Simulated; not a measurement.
## ScF (model structure): convergence and level of theory in optics

How far do the settings move the optical read-outs of ScF (model structure)? The structure is a model built here, which may or may not match a known phase.

Program: an electronic-structure code. Level of theory: DFT, PBE, plane-wave PAW, default files, scalar-relativistic, independent-particle optical response without local fields. Results are calculated unless marked as measured.

### 1. The starting structure

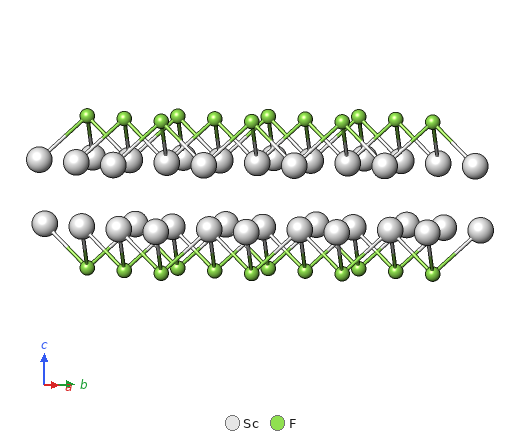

The cell as given, from the side, with the c axis up (scandium white, fluorine green). 2×3×1 cells are drawn. Some periodic images of atoms are drawn too.

The cell holds 4 atoms: 2 Sc and 2 F. Cell: a = 2.956 Å, b = 2.956 Å, c = 33.675 Å, α = 90.0°, β = 90.0°, γ = 60.0°. All Cl replaced by F in a single layer of ScCl. Vacuum lies along c. The height across the vacuum is the one that the program set for its solve, not the one typed.

### 2. Relaxation

The structure was built or cut out here, so it is relaxed before any spectrum is computed.

This step: DFT, PBE, plane-wave PAW, default files, scalar-relativistic, relaxation.

input.yaml

```yaml
crystal:
  lattice:
    - [2.95588051, 0.0, 0.0]
    - [1.47794026, 2.55986762, 0.0]
    - [0.0, 0.0, 21.801412]
  atoms:
    - { symbol: Sc, position: [0.66666667, 0.66666667, 0.45095699] }
    - { symbol: Sc, position: [0.33333333, 0.33333333, 0.54904301] }
    - { symbol: F, position: [0.0, 0.0, 0.38675966] }
    - { symbol: F, position: [0.0, 0.0, 0.61324034] }
  periodic: [true, true, false]
kpoints:
  mp_grid: { grid: [10, 10, 1] }
scf:
  occupations: { method: fermi_dirac, width: 0.05 }
hamiltonian:
  xc: pbe
  pseudopotentials: { kind: paw }
output:
  forces: true
  stress: true
relax:
  f_tol: 0.02
  max_steps: 50
  cell: {}
```

Launch:

```
dft run input.yaml --threads 4 --pin off --max-ram 8192MiB --backend cpu --events-out ev --progress --plain --runs-dir out
```

Numbers of over 12 decimals in the logs are rounded to 6 here.

Log:

```text
[...]
F+E_penalty+E_count = -5892.64593505 eV   max|allowed force component| = 2.646e-4 eV/Å   (the final SCF, on the basis selected at the relaxed cell)
  cell:  # Å, volume = 318.4572 Å³
    - [3.304495, -3.2272129641623853e-9, 0]
    - [1.652248, 2.861777, 0]
    - [0, 0, 33.675197]
  atoms:
    - { symbol: Sc, position: [0.666667, 0.666667, 0.285855] }
    - { symbol: Sc, position: [0.333333, 0.333333, 0.361547] }
    - { symbol: F, position: [0, 0, 0.253458] }
    - { symbol: F, position: [0, 0, 0.393945] }
[key lines of the parts left out:]
SCF converged after 6 iterations
Free energy (F): -5892.645935 eV
Fermi energy:    -3.370073 eV
P = ½ c Tr σ = 0.0086 N/m
```

Wall time 19 s (4 threads of Intel Xeon Platinum 8488C (Sapphire Rapids), shared host); peak memory 0.71 GiB.

With the open boundary the program solves in a cell lengthened to 33.7 Å along the normal; volumes below are of that cell.

Step by step:

| step | energy less that of the first step (eV) | largest force component (eV/Å) | volume (Å³) |
| --- | --- | --- | --- |
| 1 | 0.0000 | 4.2557 | 254.81 |
| 2 | -1.0965 | 0.2231 | 267.32 |
| 3 | -1.3717 | 0.2628 | 285.35 |
| 4 | -1.4756 | 0.1463 | 306.15 |
| 5 | -1.4776 | 0.0564 | 306.01 |
| 6 | -1.4779 | 0.0092 | 306.05 |
| 7* | -1.5931 | 0.0053 | 306.05 |
| 8 | -1.6117 | 0.0129 | 314.91 |
| 9 | -1.6111 | 0.0096 | 318.41 |
| 10 | -1.6113 | 0.0008 | 318.09 |
| 11* | -1.6194 | 0.0005 | 318.09 |
| 12 | -1.6193 | 0.0003 | 318.46 |
| 13* | -1.6194 | 0.0003 | 318.46 |

Relaxation steps marked * repeat the geometry before them on a plane-wave basis chosen anew for their cell, so energy and pressure can jump there.

Forces are held to the 12 operations that the run works with; a distortion that breaks them can't arise in this run.

| cell as run | before | after | change |
| --- | --- | --- | --- |
| a (Å) | 2.956 | 3.304 | +11.8 % |
| b (Å) | 2.956 | 3.304 | +11.8 % |

The atoms that moved most (Å, along periodic axes as changes of fractional coordinates times the final cell, across vacuum about the mean position):

| atom | dx | dy | dz | length |
| --- | --- | --- | --- | --- |
| Sc1 | 0.000 | 0.000 | -0.205 | 0.205 |
| Sc2 | 0.000 | 0.000 | 0.205 | 0.205 |
| F3 | 0.000 | 0.000 | 0.103 | 0.103 |
| F4 | 0.000 | 0.000 | -0.103 | 0.103 |

Final coordinates:

```xyz
4
Lattice="3.3045 0.0000 0.0000 1.6522 2.8618 0.0000 0.0000 0.0000 33.6752" Properties=species:S:1:pos:R:3
Sc    3.3045    1.9079    9.6262
Sc    1.6522    0.9539   12.1752
F     0.0000    0.0000    8.5352
F     0.0000    0.0000   13.2662
```

The relaxation ends with a largest force component of 2.6e-4 eV/Å.

### 3. Spectrum

The spectrum is a sum over vertical transitions between filled and empty bands at the fixed density, so many empty bands are needed.

This step: DFT, PBE, plane-wave PAW, default files, scalar-relativistic, independent-particle optical response without local fields.

input.yaml

```yaml
crystal:
  lattice:
    - [3.3044954065, -3.2e-09, 0.0]
    - [1.652247706, 2.8617769671, 0.0]
    - [0.0, 0.0, 19.73]
  atoms:
    - { symbol: Sc, position: [0.6666666667, 0.6666666667, 0.4354046555] }
    - { symbol: Sc, position: [0.3333333333, 0.3333333333, 0.5645953445] }
    - { symbol: F, position: [0.0, 0.0, 0.3801082762] }
    - { symbol: F, position: [0.0, 0.0, 0.6198917238] }
kpoints:
  mp_grid: { grid: [12, 12, 1] }
scf:
  occupations: { method: fermi_dirac, width: 0.05 }
hamiltonian:
  xc: pbe
  pseudopotentials: { kind: paw }
output:
  optics:
    e_range: [0, 15]
    de: 0.05
    sigma: 0.1
    drude_damping: 0.05
    nscf_kmesh: { grid: [21, 21, 1] }
    bands: { spectra_wanted_up_to: 15 }
```

Log:

```text
[...]
Crystal: 4 atoms, lattice volume = 186.581 Å³
Basis set: ecut = 420 eV, 3701 PW (Γ)
Bands: 22, of which v1, the nominal top of the filled ones, is band 18 counted from 1 (17 counted from 0)
[...]
k-points: 19 of 144
[...]
SCF 1 converged in 12 iterations: F = -5892.646198 eV  dr2 = 6.82e-13
[...]
SCF converged after 12 iterations
Free energy (F): -5892.646198 eV
[...]
Fermi energy:    0.986900 eV
[...]
(head of the table of spectra)
# intraband_term = drude
# n_periodic_directions = 2
# eps1_interband_at_0(xx yy zz xy xz yz) = 18.450166 18.450166 6.214501 -0.000000 -0.000000 0.000000
# eps1_interband_at_0_completed(xx yy zz) = 18.485014 18.485014 6.248833
# k_sum = mesh_cells
# eps2_relative_error = 0.0032
# drude_weight_relative_error = 0.0047
# eps1_interband_at_0_relative_error = 0.0190
# f_sum_interband_n_eff(xx yy zz) = 18.312483 18.312483 18.464759
# f_sum_interband_n_eff_momentum_only(xx yy zz) = 14.169619 14.169619 14.463757
# fermi_ev = 0.987176
# fermi_mp_grid = 21 21 1
# fermi_mp_shift = 0 0 0
# occupation_method = fermi_dirac
# smearing_width_ev = 5e-2
# drude_damping_ev = 5e-2
# drude_plasma_energy_squared_ev2(xx yy zz xy xz yz) = 1.751921 1.751921 0.000000 -0.000000 0.000000 0.000000
# drude_plasma_energy_ev(xx yy zz) = 1.323601 1.323601 0.000000
# f_sum_intraband_n_eff(xx yy zz) = 0.237065 0.237065 0.000000
# f_sum_n_eff(xx yy zz) = 18.549548 18.549548 18.464759 of n_electrons = 36.000000
```

The job ended after 34 s (4 threads; peak memory 1.4 GiB; 2.2 min of CPU time).

This step gave:

```
strongest absorbance peak                           : 9.891 eV
peak absorbance                                     : 11.41 %
bands summed                                        : 68
spectra valid up to                                 : 21.13 eV
program's estimate of the k-sum error in Im epsilon : 0.32 %
electrons in the f-sum                              : 18.55
```

The absorbance of the free sheet, E ∥ x or y has structure finer than the step of the table below, so its rows give means over 1 eV, whole bins alone (the curve runs from 0.3 to 15 eV). Peaks (eV: height): 2.1: 8.41, 3.2: 8.33, 4.8: 10.4, 7.3: 6.11, 8.8: 8.48, 9.9: 11.4, 11.0: 10.3.

Table of absorbance of the free sheet, E ∥ x or y by photon energy; means over each step:

| photon energy (eV) | absorbance of the free sheet, E ∥ x or y (%) |
| --- | --- |
| 1 | 0.337 |
| 2 | 4.09 |
| 3 | 6.58 |
| 4 | 4.13 |
| 5 | 6.93 |
| 6 | 3.96 |
| 7 | 3.33 |
| 8 | 4.71 |
| 9 | 6.97 |
| 10 | 9.94 |
| 11 | 7.09 |
| 12 | 3.02 |
| 13 | 2.38 |
| 14 | 1.96 |

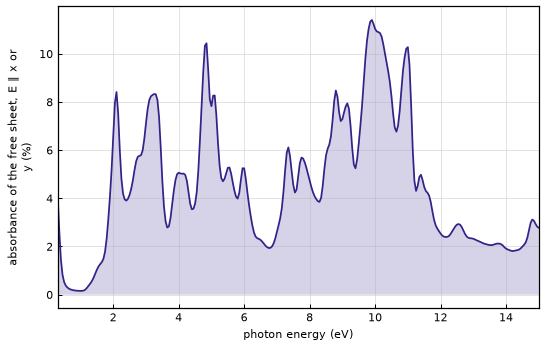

Absorbance of the free sheet, E ∥ x or y, plotted against photon energy.

### 4. Spin-orbit coupling

Does spin-orbit coupling matter here? It needs spinor wave functions, so it costs several times more.

This step: DFT, PBE, plane-wave PAW, default files, with spin-orbit coupling, independent-particle optical response without local fields.

input.yaml, as its differences from that of step 3:

```diff
@@ -16,3 +16,6 @@
   xc: pbe
-  pseudopotentials: { kind: paw }
+  pseudopotentials: { kind: paw_fr }
+magnetization:
+  noncollinear: true
+  spin_orbit: true
 output:
```

Log:

```text
[...]
Crystal: 4 atoms, lattice volume = 186.581 Å³
Basis set: ecut = 420 eV, 3701 PW (Γ)
Bands: 44, of which v1, the nominal top of the filled ones, is band 36 counted from 1 (35 counted from 0)
[...]
k-points: 19 of 144
[...]
SCF 1 converged in 14 iterations: F = -5892.755156 eV  dr2 = 2.75e-12
[...]
SCF converged after 14 iterations
Magnetization: |M| = 0.0000 μB,  M = (+0.0000, +0.0000, +0.0000) μB
[...]
Free energy (F): -5892.755156 eV
[...]
Fermi energy:    0.987031 eV
[...]
(head of the table of spectra)
# intraband_term = drude
# n_periodic_directions = 2
[...]
# eps1_interband_at_0_completed(xx yy zz) = 18.498226 18.498226 6.247898
# k_sum = mesh_cells
# eps2_relative_error = 0.0033
# drude_weight_relative_error = 0.0047
# eps1_interband_at_0_relative_error = 0.0191
# f_sum_interband_n_eff(xx yy zz) = 18.250887 18.250887 18.415813
# f_sum_interband_n_eff_momentum_only(xx yy zz) = 14.125811 14.125811 14.429139
# fermi_ev = 0.987305
# fermi_mp_grid = 21 21 1
# fermi_mp_shift = 0 0 0
# occupation_method = fermi_dirac
# smearing_width_ev = 5e-2
# drude_damping_ev = 5e-2
[...]
# drude_plasma_energy_ev(xx yy zz) = 1.323550 1.323550 0.000000
# f_sum_intraband_n_eff(xx yy zz) = 0.237047 0.237047 0.000000
# f_sum_n_eff(xx yy zz) = 18.487934 18.487934 18.415813 of n_electrons = 36.000000
```

Run time: 4.5 min. Hardware: 4 threads; peak memory 3 GiB; 15 min of CPU time.

Read-outs, printed or worked out from the files:

```
strongest absorbance peak                           : 9.893 eV
peak absorbance                                     : 11.40 %
bands summed                                        : 135
program's estimate of the k-sum error in Im epsilon : 0.33 %
electrons in the f-sum                              : 18.49
```

The absorbance of the free sheet has structure finer than the step of the table below, so its rows give means over 1 eV, whole bins alone (the curve runs from 0.3 to 15 eV). Peaks (eV: height): base run 2.1: 8.41, 3.2: 8.33, 4.8: 10.4, 7.3: 6.11, 8.8: 8.48, 9.9: 11.4, 11.0: 10.3; spin-orbit coupling 2.1: 8.41, 3.2: 8.33, 4.8: 10.4, 7.3: 6.06, 8.8: 8.43, 9.9: 11.4, 11.0: 10.2.

The runs together. Absorbance of the free sheet against photon energy; means over each step:

| photon energy (eV) | base run (%) | spin-orbit coupling (%) |
| --- | --- | --- |
| 1 | 0.337 | 0.337 |
| 2 | 4.09 | 4.09 |
| 3 | 6.58 | 6.58 |
| 4 | 4.13 | 4.13 |
| 5 | 6.93 | 6.93 |
| 6 | 3.96 | 3.96 |
| 7 | 3.33 | 3.33 |
| 8 | 4.71 | 4.72 |
| 9 | 6.97 | 6.97 |
| 10 | 9.94 | 9.93 |
| 11 | 7.09 | 7.10 |
| 12 | 3.02 | 3.02 |
| 13 | 2.38 | 2.38 |
| 14 | 1.96 | 1.96 |

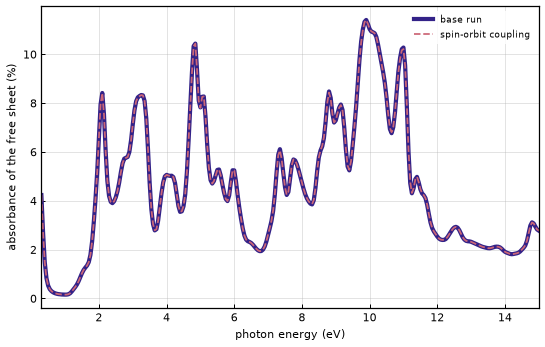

Absorbance of the free sheet against photon energy.

The strongest peak stays at 9.89 eV, at 8.0 times the base run's time.

### 5. Open boundary along the normal

A sheet's results per area should not hang on the cell's height; this step tests that.

This step: DFT, PBE, plane-wave PAW, default files, scalar-relativistic, independent-particle optical response without local fields.

input.yaml, as its differences from that of step 4:

```diff
@@ -10,2 +10,3 @@
     - { symbol: F, position: [0.0, 0.0, 0.6198917238] }
+  periodic: [true, true, false]
 kpoints:
@@ -16,6 +17,3 @@
   xc: pbe
-  pseudopotentials: { kind: paw_fr }
-magnetization:
-  noncollinear: true
-  spin_orbit: true
+  pseudopotentials: { kind: paw }
 output:
```

Log:

```text
[...]
Crystal: 4 atoms, lattice volume = 314.548 Å³
Basis set: ecut = 420 eV, 6243 PW (Γ)
Bands: 22, of which v1, the nominal top of the filled ones, is band 18 counted from 1 (17 counted from 0)
[...]
k-points: 19 of 144
[...]
SCF 1 converged in 12 iterations: F = -5892.646281 eV  dr2 = 1.17e-12
[...]
SCF converged after 12 iterations
Free energy (F): -5892.646281 eV
[...]
Fermi energy:    -3.370080 eV
[...]
(head of the table of spectra)
# intraband_term = drude
# n_periodic_directions = 2
[...]
# eps1_interband_at_0_completed(xx yy zz) = 11.372274 11.372274 4.113516
# k_sum = mesh_cells
# eps2_relative_error = 0.0029
# drude_weight_relative_error = 0.0047
# eps1_interband_at_0_relative_error = 0.0191
# f_sum_interband_n_eff(xx yy zz) = 18.704398 18.704398 18.830107
# f_sum_interband_n_eff_momentum_only(xx yy zz) = 14.459212 14.459212 14.722192
# fermi_ev = -3.369811
# fermi_mp_grid = 21 21 1
# fermi_mp_shift = 0 0 0
# occupation_method = fermi_dirac
# smearing_width_ev = 5e-2
# drude_damping_ev = 5e-2
[...]
# drude_plasma_energy_ev(xx yy zz) = 1.019385 1.019385 0.000000
# f_sum_intraband_n_eff(xx yy zz) = 0.237055 0.237055 0.000000
# f_sum_n_eff(xx yy zz) = 18.941453 18.941453 18.830107 of n_electrons = 36.000000
```

Elapsed: 62 s, on 4 threads; peak memory 1.8 GiB; 3.8 min of CPU time.

This step gave:

| Item | Value |
| --- | --- |
| strongest absorbance peak | 9.902 eV |
| peak absorbance | 11.55 % |
| bands summed | 91 |
| spectra valid up to | 22.30 eV |
| program's estimate of the k-sum error in Im epsilon | 0.29 % |
| electrons in the f-sum | 18.94 |

The absorbance of the free sheet has structure finer than the step of the table below, so its rows give means over 1 eV, whole bins alone (the curve runs from 0.3 to 15 eV). Peaks (eV: height): base run 2.1: 8.41, 3.2: 8.33, 4.8: 10.4, 7.3: 6.11, 8.8: 8.48, 9.9: 11.4, 11.0: 10.3; open boundary along the normal 2.1: 8.41, 3.2: 8.33, 4.8: 10.4, 7.3: 6.35, 8.8: 8.16, 9.9: 11.6, 11.0: 10.3.

The runs together. Table of absorbance of the free sheet by photon energy; means over each step:

| photon energy (eV) | base run (%) | open boundary along the normal (%) |
| --- | --- | --- |
| 1 | 0.337 | 0.337 |
| 2 | 4.09 | 4.09 |
| 3 | 6.58 | 6.58 |
| 4 | 4.13 | 4.13 |
| 5 | 6.93 | 6.94 |
| 6 | 3.96 | 3.98 |
| 7 | 3.33 | 3.35 |
| 8 | 4.71 | 4.74 |
| 9 | 6.97 | 6.91 |
| 10 | 9.94 | 9.94 |
| 11 | 7.09 | 7.02 |
| 12 | 3.02 | 3.13 |
| 13 | 2.38 | 2.29 |
| 14 | 1.96 | 2.04 |

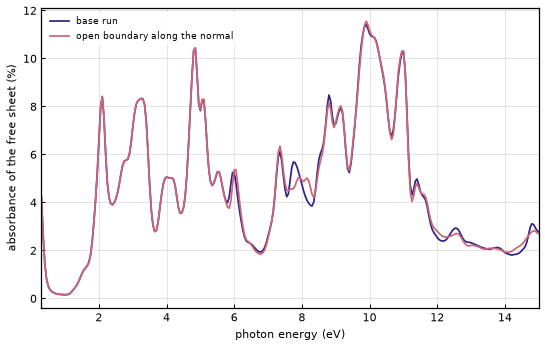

Absorbance of the free sheet against photon energy.

The strongest peak hardly moves (9.891 to 9.902 eV), at 1.8 times the base run's time.

### 6. Runs side by side

Times are for 4 threads of Intel Xeon Platinum 8488C (Sapphire Rapids), shared host. The series side by side:

| no. | run | strongest absorbance peak (eV) | time | memory (GiB) |
| --- | --- | --- | --- | --- |
| 1 | spectrum | 9.891 | 34 s | 1.4 |
| 2 | spin-orbit coupling | 9.893 | 4.5 min | 3.0 |
| 3 | open boundary along the normal | 9.902 | 62 s | 1.8 |

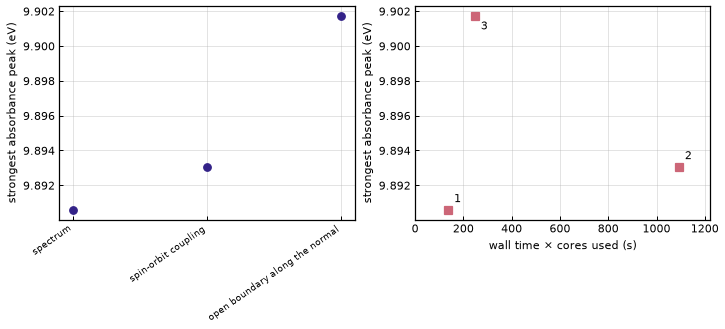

The series as plots; the last panel sets the first result against cost, with the runs numbered as in the table.

### 7. Outcome

```
strongest absorbance peak : 9.89 eV
peak absorbance           : 11.4 %
```

In words: In the base run the highest peak of the absorbance, the carriers’ rise at the lowest energies apart, is 11.4 % of normally incident light, at 9.89 eV (E ∥ x, up to 15 eV). The carriers' damping of 0.05 eV is typed, not computed; it shapes the response at the lowest energies. In the base run the cell is 19.7 Å high, and the in-plane polarisability is (ε − 1) times that height over 4π; a run in another cell uses its own height. The Fermi-Dirac width of 0.05 eV acts as an electron temperature of 580 K in the carriers' term.

[Logs are printed without paths, hosts, clocks, repeated set-up lines and the standing remarks that a program may print on its own settings, such as how far it seeks lower states.]

[Hosts, paths, dates, database ids (printed as entryN), source tags and the programs' standing remarks are cut or masked in the printed files.]
